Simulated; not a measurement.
**Geometry relaxation, with input and output: GdScTi2Ge2 (part 1 of 5)**

System: GdScTi2Ge2 (12 atoms in the cell).
Method: DFT PBEsol, scalar-relativistic, plane waves, PAW, spin-polarised.

The structure derives from an entry of the Crystallography Open Database. It belongs to a series of runs on one base structure; here: 2 Gd, 2 Sc on the 4 sites of Gd, cell and atoms relaxed. Figures and captions count atoms from 1; the log counts them from 0 in places.

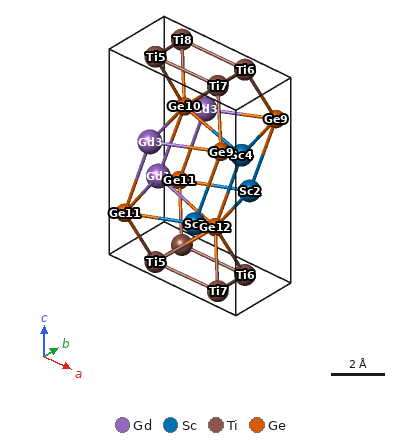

**Figure 1.** The structure as given in the input (ball-and-stick view of the cell of the calculation, seen slightly off an axis; atoms are numbered from 1 in the order of the input). An atom can appear more than once, as a periodic image.

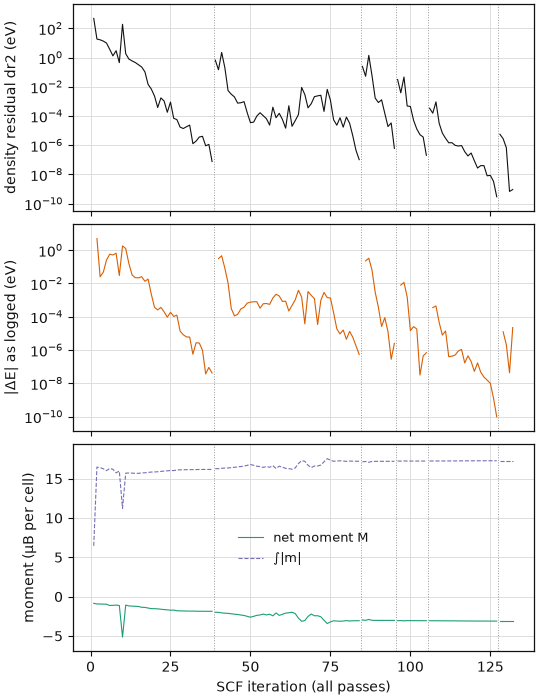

**Figure 2.** Convergence of the self-consistent field: density residual dr2, size of the energy change and magnetic moment against the SCF iteration. The dotted lines part the SCF passes of the relaxation: geometry steps, rejected trials and re-solves on a re-selected basis. The 6 passes take 5 to 46 iterations each, 132 in all. The net moment goes from −0.9 to −3.1 μB per cell, with excursions between −5.1 and −0.9 on the way.

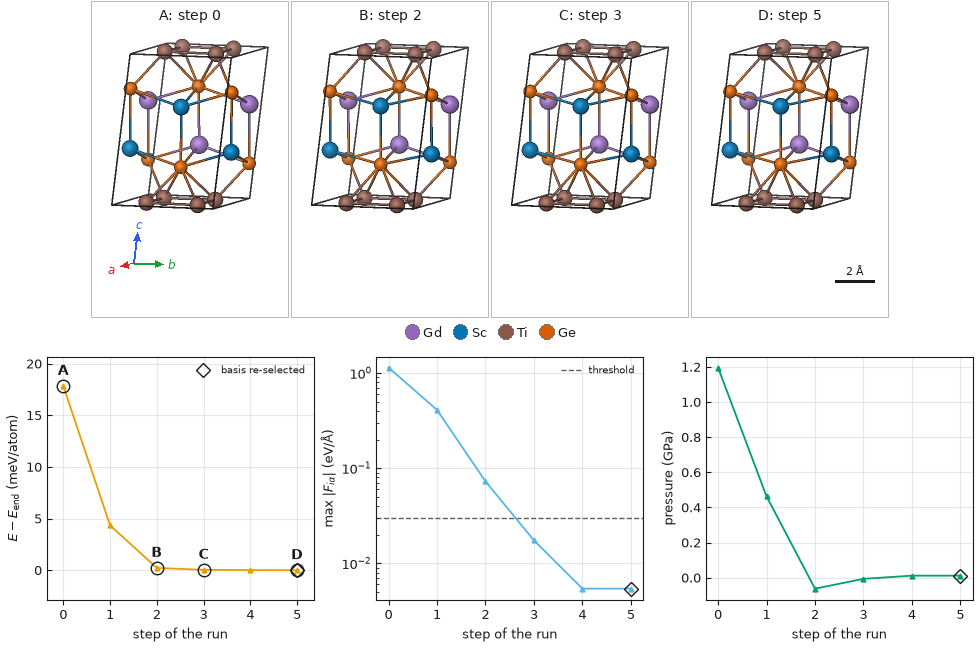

**Figure 3.** Frames of the relaxation (ball-and-stick view of the cell of the calculation, seen slightly off an axis) above the curves, on which the letters mark them (the first geometry is step 0 here and step 1 in the log).

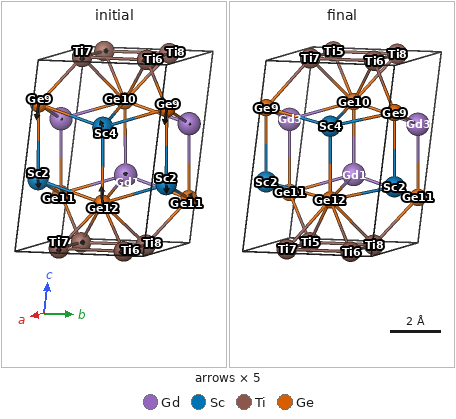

**Figure 4.** Before (left) and after (right) the relaxation, at one scale (ball-and-stick view of the cell of the calculation, seen slightly off an axis). The black arrows give the displacements (without the part carried along by the change of the cell), magnified 5 times. The largest move relative to the cell is that of Ge12, 0.14 Å. By element the largest moves are Ge 0.14 Å, Sc 0.08 Å, Ti 0.05 Å, Gd 0.04 Å. The volume changes by +0.5 %, with a 5.534 → 5.564 Å (+0.5 %), b 5.534 → 5.547 Å (+0.2 %), c 8.032 → 8.017 Å (−0.2 %), β 110.2° → 110.3°. Distances before and after: Ti7–Ge12 2.622 → 2.751 Å, Ti6–Ge12 2.635 → 2.752 Å, Ti5–Ge12 2.645 → 2.752 Å, Ti5–Ti7 2.704 → 2.802 Å. Among the angles that change: Ge12–Sc2–Ge12 145.5° → 154.2°, Ge9–Sc4–Ge9 145.6° → 153.3°, Ge11–Sc2–Ge11 146.1° → 151.3°. After 4 geometry steps the energy has fallen by 17.8 meV per atom. The largest force component goes from 1.1 to 0.0054 eV/Å. Pressure: 1.20 GPa at the start and 0.01 GPa at the end. A last SCF at the same geometry on a re-selected plane-wave basis shifts the energy by next to nothing (0.0 meV per atom). (Atoms are counted from 1 in the order of the input.)

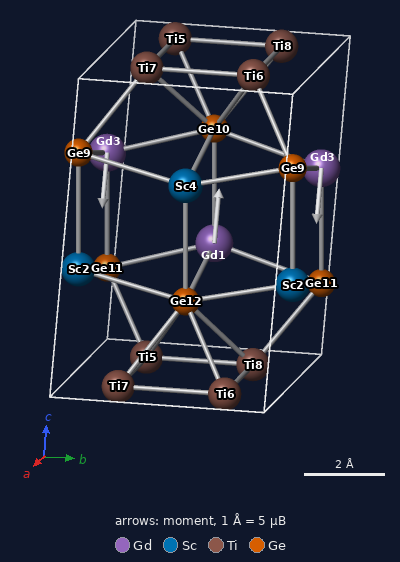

**Figure 5.** Magnetic moments of the sites as white arrows (ball-and-stick view of the cell of the calculation, seen slightly off an axis; atoms are numbered from 1 in the order of the input); small moments hardly show. The run is collinear, so the axis drawn is arbitrary. Site moments: Gd3 (−7.04 μB); Gd1 (6.93 μB); Ti5, Ti6 (−0.46 μB); Ti7, Ti8 (−0.45 μB); Sc2 (−0.13 μB). They are counted near the atoms and needn't add up to the moment of the cell.

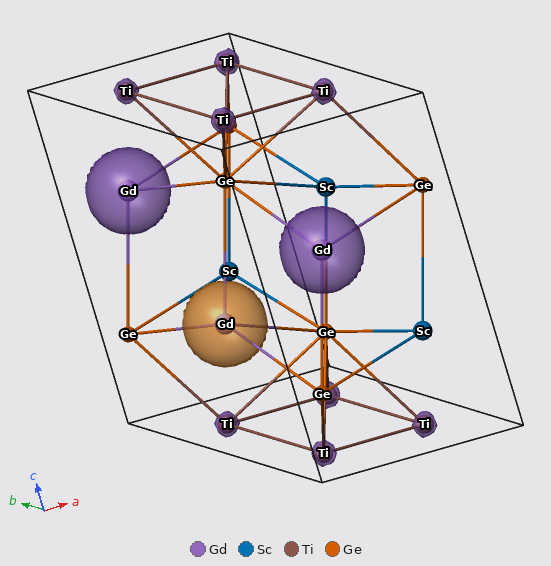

**Figure 6.** Isosurfaces of the magnetisation density (up minus down) at +0.3 (orange) and −0.3 e/Å³ (purple), seen at an oblique angle. Sticks mark near contacts. The outline is the calculation cell. The cell of the calculation (12 atoms) carries 3.1 μB net. In a PAW calculation such maps are meaningful between the atoms, not at the nuclei.

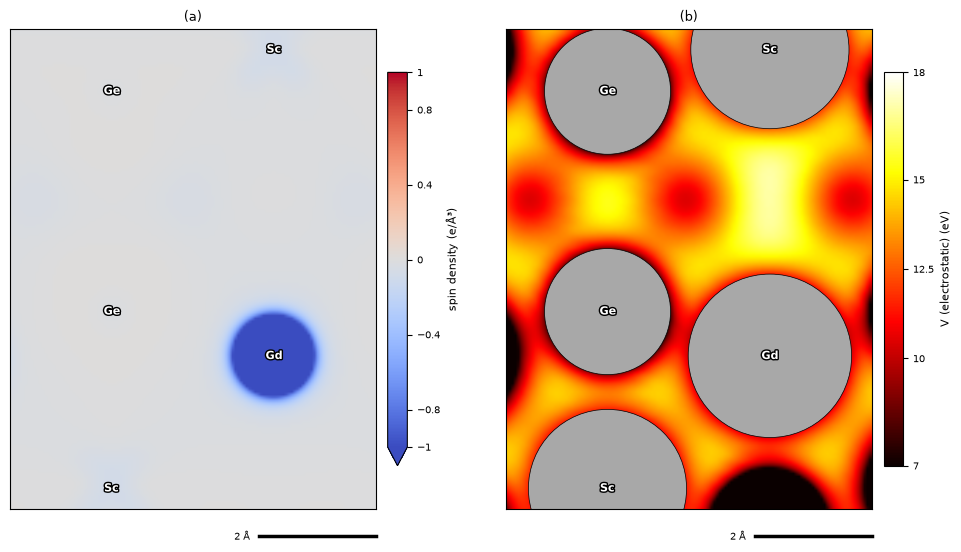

**Figure 7.** (a) spin density; (b) electrostatic potential (local pseudopotential plus Hartree) felt by an electron on the (010) plane of the calculation cell. Grey discs, where drawn, cover atomic cores. The section cuts through Sc, Gd and Ge sites. The cell of the calculation (12 atoms) carries 3.1 μB net. Outside the cores the potential energy rises away from the atoms and is highest about 2.0 Å from the nearest atoms; outside the discs it spans about 9 eV, and its zero is arbitrary.

The input and output of the run follow.

Input
```yaml
crystal:
  lattice:
    - [3.9133220533, -3.9133220533, 0.0]
    - [-3.9133220533, -3.9133220533, 0.0]
    - [-1.9566610266, 1.9566610266, -7.5400044391]
  atoms:
    - { symbol: Gd, position: [0.1719057648, 0.4990616847, 0.3534767408], spin: 7.0 }
    - { symbol: Sc, position: [0.6754917502, 0.9990086213, 0.3517355366] }
    - { symbol: Gd, position: [0.3229588444, -0.0032382367, 0.645073396], spin: -7.0 }
    - { symbol: Sc, position: [0.8252141826, 0.5046562082, 0.6490257146] }
    - { symbol: Ti, position: [0.2581700867, 0.2463005852, 0.000833328], spin: 0.73 }
    - { symbol: Ti, position: [0.7439194343, 0.7558327155, 0.0016041493], spin: -0.73 }
    - { symbol: Ti, position: [0.7485945768, 0.2503792602, 0.0046550392], spin: -0.73 }
    - { symbol: Ti, position: [0.249276377, 0.7495188262, 0.0012771992], spin: -0.73 }
    - { symbol: Ge, position: [0.8809819947, 0.0036736742, 0.7625011979] }
    - { symbol: Ge, position: [0.3794768454, 0.4951162115, 0.755327717] }
    - { symbol: Ge, position: [0.123264238, -0.004099142, 0.2398210735] }
    - { symbol: Ge, position: [0.6195263946, 0.5019132589, 0.2376916307] }
basis:
  ecutwfc: 420
kpoints:
  mp_grid: { grid: [4, 4, 4] }
hamiltonian:
  xc: pbesol
scf:
  occupations: { method: gaussian, width: 0.05 }
  lower_state_search: "off"
output:
  forces: true
  stress: true
  eigenvalues: true
  populations: true
  hubbard: { sites: [{ species: Gd, l: f }] }
  write_density: true
  write_potential: true
  elf: true
  volumetric_format: npy
magnetization:
  spin_polarized: true
relax:
  adjacent_minimum: "off"
  f_tol: 0.03
  max_steps: 45
  cell: { stress_tol: 0.2 }
```

Launch command:
```bash
dft run input.yaml --threads 8 --pin off --max-ram 14336MiB --backend cpu --events-out ev --progress --plain --runs-dir out
```

The program's output
```
Gd: projections on atomic orbitals take those of the free atom [Kr 4d10] 4f7 5s2 5p6 5d1 6s2, of charge +0.00 (hamiltonian.pseudopotentials.projection_atoms); the dataset's partial waves leave at most 2.5e-4 of an orbital's norm unspanned inside its sphere
Engine: dft, aarch64-unknown-linux-gnu
Pseudopotentials: kind: paw
Pseudopotential: Gd, paw, valence charge 18, recommended cutoff 420 eV (normal), Gd.paw
Pseudopotential: Sc, paw, valence charge 11, recommended cutoff 420 eV (normal), Sc.paw
Pseudopotential: Ti, paw, valence charge 12, recommended cutoff 420 eV (normal), Ti.paw
Pseudopotential: Ge, paw, valence charge 14, recommended cutoff 420 eV (normal), Ge.paw
Functional definition: PBEsol
  exchange = pbesol_x
  correlation = pbesol_c
Crystal: 12 atoms, lattice volume = 230.937 Å³
Basis set: ecut = 420 eV, 4539 PW (Γ), exchange–correlation on 80×80×108 points (8 copies of the dense FFT grid, shifted against one another)
Bands: 108, of which v1, the nominal top of the filled ones, is band 81 counted from 1 (80 counted from 0)
Symmetry: 1 space group operations
Space group: P1 (ITA 1), of the structure as read, at distance tolerance 6.1e-5 Å
Magnetic group: BNS 1.1 (UNI 1), of the structure as read, at distance tolerance 6.1e-5 Å
k-points: 36 of 64 (time reversal used)
Non-local potential: Gd, projectors of the file, l = 0: 3, l = 1: 2, l = 2: 2, l = 3: 3
Non-local potential: Sc, projectors of the file, l = 0: 3, l = 1: 2, l = 2: 3, l = 3: 1
Non-local potential: Ti, projectors of the file, l = 0: 3, l = 1: 2, l = 2: 3, l = 3: 1
Non-local potential: Ge, projectors of the file, l = 0: 2, l = 1: 2, l = 2: 3, l = 3: 1
PAW form: soft (Blöchl's): semilocal exchange-correlation on the pseudo side does not see the compensation charge
PAW frozen core: Gd, regenerated for the run's functional, and the local potential with it (the file was generated under x = pbe(κ = 0.804, μ = 0.2195149727645171), c = pbe(β = 0.06672455060314922))
PAW frozen core: Sc, regenerated for the run's functional, and the local potential with it (the file was generated under x = pbe(κ = 0.804, μ = 0.2195149727645171), c = pbe(β = 0.06672455060314922))
PAW frozen core: Ti, regenerated for the run's functional, and the local potential with it (the file was generated under x = pbe(κ = 0.804, μ = 0.2195149727645171), c = pbe(β = 0.06672455060314922))
PAW frozen core: Ge, regenerated for the run's functional, and the local potential with it (the file was generated under x = pbe(κ = 0.804, μ = 0.2195149727645171), c = pbe(β = 0.06672455060314922))
PAW one-centre angular grid: Gd, 590 points (default); XC on 64 Gauss nodes
PAW one-centre angular grid: Sc, 590 points (default); XC on 64 Gauss nodes
PAW one-centre angular grid: Ti, 590 points (default); XC on 64 Gauss nodes
PAW one-centre angular grid: Ge, 590 points (default); XC on 64 Gauss nodes
Initial density: superposition of atomic densities (chi_scale 0.1, normalization cell, long waves kept (reshape's long-wave potential 0.07 eV rms))
Starting moments: Σ|m| = 16.92 μB on 6 of 12 sites
Initial wavefunctions: pseudopotential atomic-orbital guess
Functional: x = pbesol(κ = 0.804, μ = 0.12345679012345678), c = pbesol(β = 0.046)
```

The PBEsol cell relaxation behind this (12 atoms in its input) took 12 min on 8 threads of Arm Neoverse N1, with a peak memory of 2.4 GiB. The host was shared, so the time is rough. The program was a development build.
